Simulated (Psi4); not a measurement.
# A workflow on N2 (nitrogen)

We compute a geometry optimisation (singlet N2, B3LYP/def2-SVPD), then a single-point energy (doublet [N2]+, UB3LYP/def2-SVPD), then a structure relaxation (doublet [N2]+, UB3LYP/def2-SVPD), then a single-point energy (doublet [N2]−, UB3LYP/def2-SVPD), then a geometry optimisation (doublet [N2]−, UB3LYP/def2-SVPD) of N2. 

The results are computed with Psi4 1.11.

**The experiment to reproduce.**

NIST CCCBDB quotes, for the gas: adiabatic ionisation energy 15.58 eV.

From Huber and Herzberg, Constants of Diatomic Molecules, for the gas: bond length 1.09769 Å.

The results are compared with them further down.

**1. The structure to begin with**

N2 has 2 atoms, charge 0, and is taken as a singlet. As SMILES, `N#N`. The shape is that of a PBE0-D4/def2-TZVP optimisation. The run starts from this shape.

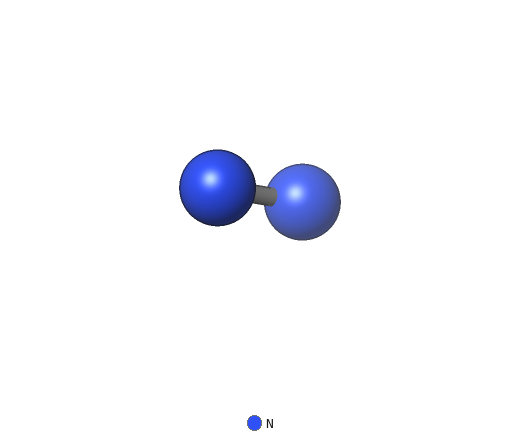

The structure, seen from a chosen angle (nitrogen blue).

**2. A structure relaxation at B3LYP/def2-SVPD (density fitting) (run 1)**

Input file n2.xyz:

```xyz
2
N2
N      0.465500    -0.150300     0.239800
N     -0.465500     0.150300    -0.239800
```

Input file calc.py:

```python
import psi4

psi4.set_memory(1600000000)
psi4.set_num_threads(1)
psi4.set_output_file('output.dat', False)

with open('n2.xyz') as f:
    atoms = ''.join(f.readlines()[2:])
geom = psi4.geometry('0 1\n' + atoms + 'symmetry c1')

E, wfn = psi4.optimize("b3lyp/def2-SVPD", molecule=geom, return_wfn=True)
print('E =', round(E, 9))
print(geom.to_string(dtype='xyz', units='Angstrom'))
```

Run with:

```bash
python calc.py
```

output.dat:

```text
[...]
  Running in c1 symmetry.
[...]
  Nuclear repulsion =   23.798341769446306
[...]
  Multiplicity = 1
[...]
  Nalpha       = 7
  Nbeta        = 7
[...]
    Number of basis functions: 40
[...]
   @DF-RKS iter   1:  -109.41133185803855   -4.23174e-01   6.29051e-03 ADIIS/DIIS
[...]
   @DF-RKS iter   6:  -109.44448673365136   -2.17426e-12   4.33190e-09 DIIS
[...]
    Orbital Energies [Eh]
    ---------------------
    Doubly Occupied:
       1A    -14.440094     2A    -14.438445     3A     -1.122331
       4A     -0.548128     5A     -0.473300     6A     -0.473300
       7A     -0.437588
[...]
  @DF-RKS Final Energy:  -109.44448673365136
   => Energetics <=
    Nuclear Repulsion Energy =             23.5784767400716326
    One-Electron Energy =                -194.2247906993155198
    Two-Electron Energy =                  72.2594938452067197
    DFT Exchange-Correlation Energy =     -11.0576666196141939
    Empirical Dispersion Energy =           0.0000000000000000
    VV10 Nonlocal Energy =                  0.0000000000000000
    Total Energy =                       -109.4444867336513596
[...]
 Multipole Moments:
 ------------------------------------------------------------------------------------
     Multipole            Electronic (a.u.)      Nuclear  (a.u.)        Total (a.u.)
 ------------------------------------------------------------------------------------
 L = 1.  Multiply by 2.5417464519 to convert [e a0] to [Debye]
 Dipole X            :         -0.0000000            0.0000000           -0.0000000
 Dipole Y            :          0.0000000            0.0000000            0.0000000
 Dipole Z            :          0.0000000            0.0000000            0.0000000
 Magnitude           :                                                    0.0000000
[...]
  -Total Gradient:
     Atom            X                  Y                   Z
    ------   -----------------  -----------------  -----------------
       1       -0.000104678187     0.000000000000     0.000000000000
       2        0.000104678187     0.000000000000    -0.000000000000
[...]
    Final optimized geometry and variables:
    Molecular point group: c1
    Full point group: D_inf_h
    Geometry (in Angstrom), charge = 0, multiplicity = 1:
    N            0.549859170477     0.000000000000     0.000000000000
    N           -0.549859170477    -0.000000000000    -0.000000000000
[...]
```

Standard output:

```text
Optimizer: Optimization complete!
E = -109.444486734
2
0 1 N2
N                     0.549859170477     0.000000000000     0.000000000000
N                    -0.549859170477     0.000000000000     0.000000000000
```

Wall time 5.1 s (1 thread of Intel Xeon Platinum 8488C (Sapphire Rapids), shared host); peak memory 0.27 GiB.

The path in brief:

| step | energy from the first frame kept (eV) | largest force (eV/Å) |
| --- | --- | --- |
| 0 | 0.0000 | 1.6869 |
| 1 | -0.0084 | 0.1516 |
| 2 | -0.0085 | 0.0054 |

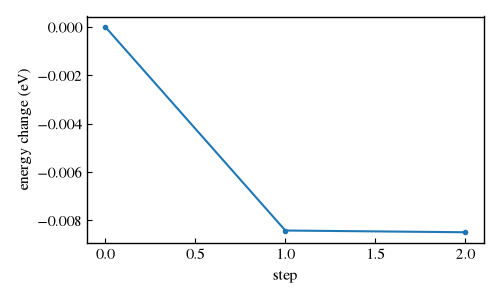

Energy along the run.

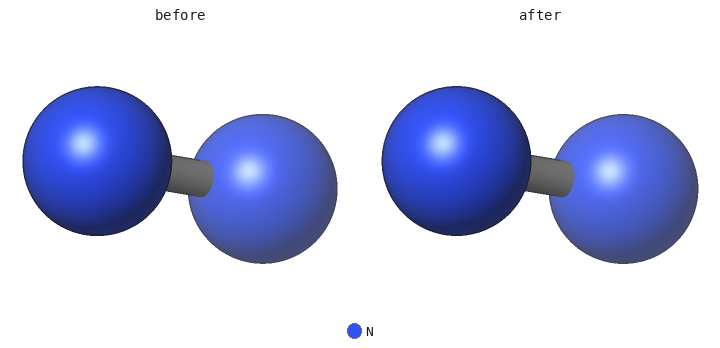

Before and after, at one scale.

After the run. Bond lengths: N1–N2 1.100 Å.

**3. The doublet cation: the energy at UB3LYP/def2-SVPD (density fitting) (run 2)**

Input file job.dat:

```
memory 1600 mb

molecule system {
  1 2
  N      0.469841    -0.151702     0.242036
  N     -0.469841     0.151702    -0.242036
  symmetry c1
}

set {
  basis def2-SVPD
  reference uks
}

E, wfn = energy("b3lyp", return_wfn=True)
print_variables()
```

Run with:

```bash
psi4 -i job.dat -o job.out -n 1
```

job.out:

```text
[...]
  Running in c1 symmetry.
[...]
  Nuclear repulsion =   23.578461921981013
[...]
  Multiplicity = 2
[...]
  Nalpha       = 7
  Nbeta        = 6
[...]
    Number of basis functions: 40
[...]
   @DF-UKS iter   1:  -108.85287725861583    1.15617e-01   2.73171e-03 DIIS/ADIIS
[...]
   @DF-UKS iter   6:  -108.86122679411110   -2.22930e-08   1.86297e-07 DIIS
[...]
   @S^2 Observed:                7.536670437E-01
[...]
    Orbital Energies [Eh]
    ---------------------
    Alpha Occupied:
       1A    -14.932094     2A    -14.930381     3A     -1.570299
       4A     -1.006295     5A     -0.909223     6A     -0.894583
       7A     -0.894583
    Alpha Virtual:
       8A     -0.452074     9A     -0.452074    10A     -0.151519
      11A     -0.083253    12A      0.020245    13A      0.038059
      14A      0.038059    15A      0.117149    16A      0.117149
      17A      0.119687    18A      0.182612    19A      0.182612
      20A      0.267296    21A      0.267296    22A      0.320292
      23A      0.320292    24A      0.348083    25A      0.599097
[...]
  @DF-UKS Final Energy:  -108.86122679411110
   => Energetics <=
    Nuclear Repulsion Energy =             23.5784619219810132
    One-Electron Energy =                -187.9707081809351621
    Two-Electron Energy =                  66.2521998665307450
    DFT Exchange-Correlation Energy =     -10.7211804016877039
    Empirical Dispersion Energy =           0.0000000000000000
    VV10 Nonlocal Energy =                  0.0000000000000000
    Total Energy =                       -108.8612267941111043
[...]
 Multipole Moments:
 ------------------------------------------------------------------------------------
     Multipole            Electronic (a.u.)      Nuclear  (a.u.)        Total (a.u.)
 ------------------------------------------------------------------------------------
 L = 1.  Multiply by 2.5417464519 to convert [e a0] to [Debye]
 Dipole X            :          0.0000001            0.0000000            0.0000001
 Dipole Y            :          0.0000000            0.0000000            0.0000000
 Dipole Z            :          0.0000000            0.0000000            0.0000000
 Magnitude           :                                                    0.0000001
[...]
```

Run time: 3.6 s. Hardware: 1 thread of Intel Xeon Platinum 8488C (Sapphire Rapids), shared host; peak memory 0.24 GiB.

**4. The doublet cation: a geometry optimisation at UB3LYP/def2-SVPD (density fitting) (run 3)**

Input file n2.dat:

```
memory 1600 mb

molecule system {
  1 2
  N      0.469841    -0.151702     0.242036
  N     -0.469841     0.151702    -0.242036
  units angstrom
  symmetry c1
}

set reference uks
set geom_maxiter 50

opt("b3lyp/def2-SVPD")
```

Run with:

```bash
psi4 -n 1 n2.dat n2.out
```

n2.out:

```text
[...]
  Running in c1 symmetry.
[...]
  Nuclear repulsion =   23.578461921981013
[...]
  Multiplicity = 2
[...]
  Nalpha       = 7
  Nbeta        = 6
[...]
    Number of basis functions: 40
[...]
   @DF-UKS iter   1:  -108.85287725861583    1.15617e-01   2.73171e-03 ADIIS/DIIS
[...]
   @DF-UKS iter   5:  -108.86173976568340   -6.56541e-12   9.96862e-09 DIIS
[...]
   @S^2 Observed:                7.538149728E-01
[...]
  @DF-UKS Final Energy:  -108.86173976568340
   => Energetics <=
    Nuclear Repulsion Energy =             23.2901396583875595
    One-Electron Energy =                -187.4321597050270327
    Two-Electron Energy =                  65.9885561298427348
    DFT Exchange-Correlation Energy =     -10.7082758488866752
    Empirical Dispersion Energy =           0.0000000000000000
    VV10 Nonlocal Energy =                  0.0000000000000000
    Total Energy =                       -108.8617397656833958
[...]
 Multipole Moments:
 ------------------------------------------------------------------------------------
     Multipole            Electronic (a.u.)      Nuclear  (a.u.)        Total (a.u.)
 ------------------------------------------------------------------------------------
 L = 1.  Multiply by 2.5417464519 to convert [e a0] to [Debye]
 Dipole X            :          0.0000003            0.0000000            0.0000003
 Dipole Y            :         -0.0000000            0.0000000           -0.0000000
 Dipole Z            :          0.0000000            0.0000000            0.0000000
 Magnitude           :                                                    0.0000003
[...]
  -Total Gradient:
     Atom            X                  Y                   Z
    ------   -----------------  -----------------  -----------------
       1       -0.000226539302     0.000000000000    -0.000000000000
       2        0.000226539301    -0.000000000000     0.000000000000
[...]
    Final optimized geometry and variables:
    Molecular point group: c1
    Full point group: D_inf_h
    Geometry (in Angstrom), charge = 1, multiplicity = 2:
    N            0.556666548659    -0.000000000000     0.000000000000
    N           -0.556666548659     0.000000000000    -0.000000000000
    Psi4 run time: 0:00:04.99
[...]
```

Standard output:

```text
Optimizer: Optimization complete!
```

Wall time 6.3 s (1 thread of Intel Xeon Platinum 8488C (Sapphire Rapids), shared host); peak memory 0.27 GiB.

The path in brief:

```csv
step,energy from the first frame kept (eV),largest force (eV/Å)
0,0.0000,2.0733
1,-0.0138,0.2386
2,-0.0140,0.0116
```

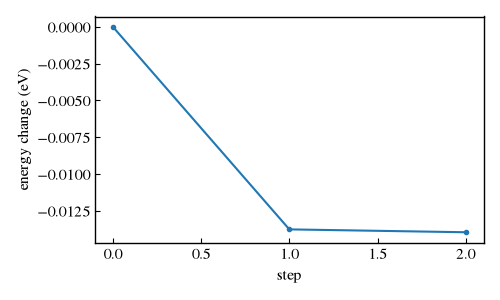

Energy along the run.

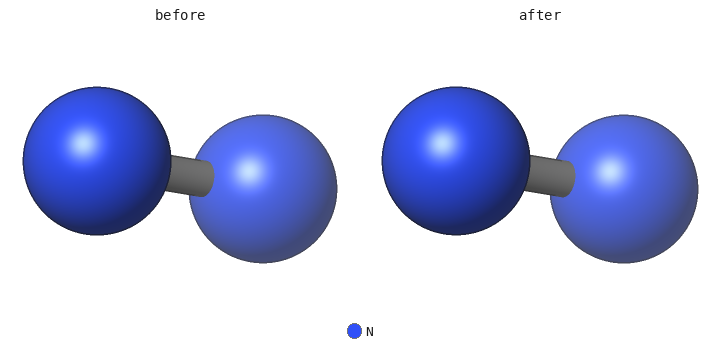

Before and after, at one scale.

After the run. Bond lengths: N1–N2 1.113 Å.

**5. The doublet anion: a single-point energy at UB3LYP/def2-SVPD (density fitting) (run 4)**

Input file input.inp:

```
memory 1.6 GB

molecule molecule1 {
  -1 2
  N      0.469841    -0.151702     0.242036
  N     -0.469841     0.151702    -0.242036
  symmetry c1
}

set {
  basis def2-SVPD
  reference uks
}

e, wfn = energy('b3lyp', return_wfn=True)
```

Run with:

```bash
psi4 -n 1 input.inp input.out
```

input.out:

```text
[...]
  Running in c1 symmetry.
[...]
  Nuclear repulsion =   23.578461921981013
[...]
  Multiplicity = 2
[...]
  Nalpha       = 8
  Nbeta        = 7
[...]
    Number of basis functions: 40
[...]
   @DF-UKS iter   1:  -109.16862454671383   -2.00131e-01   1.40644e-02 ADIIS/DIIS
[...]
   @DF-UKS iter   6:  -109.34980172629867   -7.41716e-08   8.77461e-07 DIIS
[...]
   @S^2 Observed:                7.521507439E-01
[...]
    Orbital Energies [Eh]
    ---------------------
    Alpha Occupied:
       1A    -14.030016     2A    -14.028487     3A     -0.738570
       4A     -0.201903     5A     -0.129154     6A     -0.110235
       7A     -0.084345     8A      0.218367
    Alpha Virtual:
       9A      0.308123    10A      0.347738    11A      0.378030
      12A      0.547269    13A      0.593271    14A      0.594256
      15A      0.629462    16A      0.646184    17A      0.661752
      18A      0.727971    19A      0.737915    20A      0.781009
      21A      0.782198    22A      0.990526    23A      0.991229
      24A      1.047141    25A      1.255765    26A      1.333250
[...]
  @DF-UKS Final Energy:  -109.34980172629867
   => Energetics <=
    Nuclear Repulsion Energy =             23.5784619219810132
    One-Electron Energy =                -199.4247666272447930
    Two-Electron Energy =                  77.8444372761257881
    DFT Exchange-Correlation Energy =     -11.3479342971606822
    Empirical Dispersion Energy =           0.0000000000000000
    VV10 Nonlocal Energy =                  0.0000000000000000
    Total Energy =                       -109.3498017262986650
[...]
 Multipole Moments:
 ------------------------------------------------------------------------------------
     Multipole            Electronic (a.u.)      Nuclear  (a.u.)        Total (a.u.)
 ------------------------------------------------------------------------------------
 L = 1.  Multiply by 2.5417464519 to convert [e a0] to [Debye]
 Dipole X            :          0.0000000            0.0000000            0.0000000
 Dipole Y            :         -0.0000000            0.0000000           -0.0000000
 Dipole Z            :          0.0000000            0.0000000            0.0000000
 Magnitude           :                                                    0.0000000
[...]
```

Wall time 3.3 s (1 thread of Intel Xeon Platinum 8488C (Sapphire Rapids), shared host); peak memory 0.24 GiB.

**6. The doublet anion: a geometry optimisation at UB3LYP/def2-SVPD (density fitting) (run 5)**

Input file n2.xyz:

```xyz
2
N2
N      0.469841    -0.151702     0.242036
N     -0.469841     0.151702    -0.242036
```

Input file calc.py:

```python
import psi4

psi4.set_memory('1600 MB')
psi4.set_num_threads(1)
psi4.core.set_output_file('n2.out', False)

with open('n2.xyz') as f:
    atoms = ''.join(f.readlines()[2:])
molecule = psi4.geometry('-1 2\n' + atoms + 'symmetry c1')

psi4.set_options(dict(basis='def2-SVPD', reference='uks', geom_maxiter=50))

e_tot, wfn = psi4.optimize("B3LYP", return_wfn=True)
print('E =', round(e_tot, 9))
print(molecule.to_string(dtype='xyz', units='Angstrom'))
for k, v in sorted(psi4.core.scalar_variables().items()):
    print(f'{k:45s} {v:18.10f}')
```

Run with:

```bash
python calc.py
```

n2.out:

```text
[...]
  Running in c1 symmetry.
[...]
  Nuclear repulsion =   23.578461921981013
[...]
  Multiplicity = 2
[...]
  Nalpha       = 8
  Nbeta        = 7
[...]
    Number of basis functions: 40
[...]
   @DF-UKS iter   1:  -109.16862454671383   -2.00131e-01   1.40644e-02 ADIIS/DIIS
[...]
   @DF-UKS iter   6:  -109.36608536502429   -2.98428e-13   3.99218e-09 DIIS
[...]
   @S^2 Observed:                7.525864199E-01
[...]
  @DF-UKS Final Energy:  -109.36608536502429
   => Energetics <=
    Nuclear Repulsion Energy =             21.8963810963913517
    One-Electron Energy =                -196.2433159709052006
    Two-Electron Energy =                  76.2648346560366122
    DFT Exchange-Correlation Energy =     -11.2839851465470336
    Empirical Dispersion Energy =           0.0000000000000000
    VV10 Nonlocal Energy =                  0.0000000000000000
    Total Energy =                       -109.3660853650242899
[...]
 Multipole Moments:
 ------------------------------------------------------------------------------------
     Multipole            Electronic (a.u.)      Nuclear  (a.u.)        Total (a.u.)
 ------------------------------------------------------------------------------------
 L = 1.  Multiply by 2.5417464519 to convert [e a0] to [Debye]
 Dipole X            :          0.0000000            0.0000000            0.0000000
 Dipole Y            :          0.0000000            0.0000000            0.0000000
 Dipole Z            :          0.0000000            0.0000000            0.0000000
 Magnitude           :                                                    0.0000000
[...]
  -Total Gradient:
     Atom            X                  Y                   Z
    ------   -----------------  -----------------  -----------------
       1       -0.000146080884    -0.000000000000    -0.000000000000
       2        0.000146080885     0.000000000000     0.000000000000
[...]
    Final optimized geometry and variables:
    Molecular point group: c1
    Full point group: D_inf_h
    Geometry (in Angstrom), charge = -1, multiplicity = 2:
    N            0.592099744900    -0.000000000000     0.000000000000
    N           -0.592099744900     0.000000000000    -0.000000000000
[...]
```

Standard output:

```text
Some dependencies such as QCElemental have not yet finished migration to pydantic v2. If issues are encountered please downgrade pydantic or upgrade QCElemental as appropriate
Optimizer: Optimization complete!
E = -109.366085365
2
-1 2 N2
N                     0.592099744900     0.000000000000     0.000000000000
N                    -0.592099744900     0.000000000000     0.000000000000

CURRENT ENERGY                                   -109.3660853650
CURRENT REFERENCE ENERGY                         -109.3660853650
DD SOLVATION ENERGY                                 0.0000000000
DFT FUNCTIONAL TOTAL ENERGY                      -109.3660853650
DFT TOTAL ENERGY                                 -109.3660853650
DFT VV10 ENERGY                                     0.0000000000
DFT XC ENERGY                                     -11.2839851465
GRID ELECTRONS ALPHA                                8.0000002381
GRID ELECTRONS BETA                                 7.0000002912
GRID ELECTRONS TOTAL                               15.0000005294
NUCLEAR REPULSION ENERGY                           21.8963810964
ONE-ELECTRON ENERGY                              -196.2433159709
OPTIMIZATION ITERATIONS                             6.0000000000
PCM POLARIZATION ENERGY                             0.0000000000
PE ENERGY                                           0.0000000000
SCF ITERATION ENERGY                             -109.3660853650
SCF ITERATIONS                                      6.0000000000
SCF TOTAL ENERGY                                 -109.3660853650
TWO-ELECTRON ENERGY                                76.2648346560
XC GRID RADIAL POINTS                              75.0000000000
XC GRID SPHERICAL POINTS                          302.0000000000
XC GRID TOTAL POINTS                            43592.0000000000
```

Run time: 10 s. Hardware: 1 thread of Intel Xeon Platinum 8488C (Sapphire Rapids), shared host; peak memory 0.27 GiB.

Step by step:

| step | energy from the first frame kept (eV) | largest force (eV/Å) |
| --- | --- | --- |
| 0 | 0.0000 | 11.5312 |
| 1 | -0.4248 | 2.0143 |
| 2 | -0.4420 | 0.4757 |
| 3 | -0.4430 | 0.1182 |
| 4 | -0.4431 | 0.0298 |
| 5 | -0.4431 | 0.0075 |

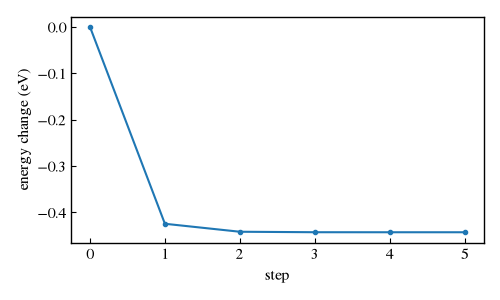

Energy along the run.

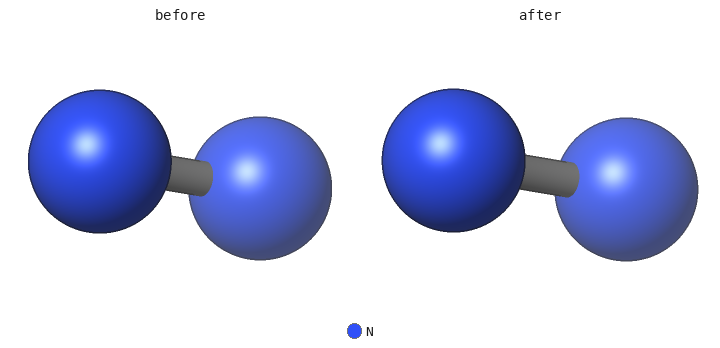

Before and after, at one scale.

After the run. Bond lengths: N1–N2 1.184 Å.

**7. Summary of results**

```
                                                               quantity          value
                        run 1, B3LYP/def2-SVPD: total energy at the end  -109.44449 Eh
                                  run 1, B3LYP/def2-SVPD: dipole moment         0.00 D
                                    run 1, B3LYP/def2-SVPD: HOMO energy      -11.91 eV
                                    run 1, B3LYP/def2-SVPD: LUMO energy       -0.91 eV
                                  run 1, B3LYP/def2-SVPD: HOMO–LUMO gap       11.00 eV
                                    run 1, B3LYP/def2-SVPD: bond length        1.100 Å
                                    doublet cation, run 2: total energy  -108.86123 Eh
              doublet cation, run 2: HOMO energy (highest over α and β)      -23.97 eV
               doublet cation, run 2: LUMO energy (lowest over α and β)      -19.88 eV
                                            doublet cation, run 2: ⟨S²⟩          0.754
                         doublet cation, run 3: total energy at the end  -108.86174 Eh
              doublet cation, run 3: HOMO energy (highest over α and β)      -23.83 eV
               doublet cation, run 3: LUMO energy (lowest over α and β)      -19.85 eV
                                     doublet cation, run 3: bond length        1.113 Å
                                            doublet cation, run 3: ⟨S²⟩          0.754
                                     doublet anion, run 4: total energy  -109.34980 Eh
               doublet anion, run 4: HOMO energy (highest over α and β)        5.94 eV
                doublet anion, run 4: LUMO energy (lowest over α and β)        8.38 eV
                                             doublet anion, run 4: ⟨S²⟩          0.752
                          doublet anion, run 5: total energy at the end  -109.36609 Eh
               doublet anion, run 5: HOMO energy (highest over α and β)        5.10 eV
                doublet anion, run 5: LUMO energy (lowest over α and β)        7.60 eV
                                      doublet anion, run 5: bond length        1.184 Å
                                             doublet anion, run 5: ⟨S²⟩          0.753
 adiabatic electron affinity (to the doublet anion, no zero-point term)      -2.133 eV
adiabatic ionisation energy (to the doublet cation, no zero-point term)      15.857 eV
```

In words: The adiabatic electron affinity (to the doublet anion, no zero-point term) is −2.13 eV (−206 kJ/mol). A negative value puts this state of the anion above the relaxed parent: the electron is not bound at this level, and such a value depends on the basis. The adiabatic ionisation energy (to the doublet cation, no zero-point term) is 15.86 eV (1530 kJ/mol). The measured adiabatic value is 15.58 eV (NIST CCCBDB), which includes the change in zero-point energy. The optimisation (run 1, B3LYP/def2-SVPD) took 3 steps and changed the energy by -0.008 eV. At B3LYP/def2-SVPD: Experiment gives 1.098 Å for the bond length (Huber and Herzberg, Constants of Diatomic Molecules), so the computed value is 0.002 Å (0.2 %) too high.
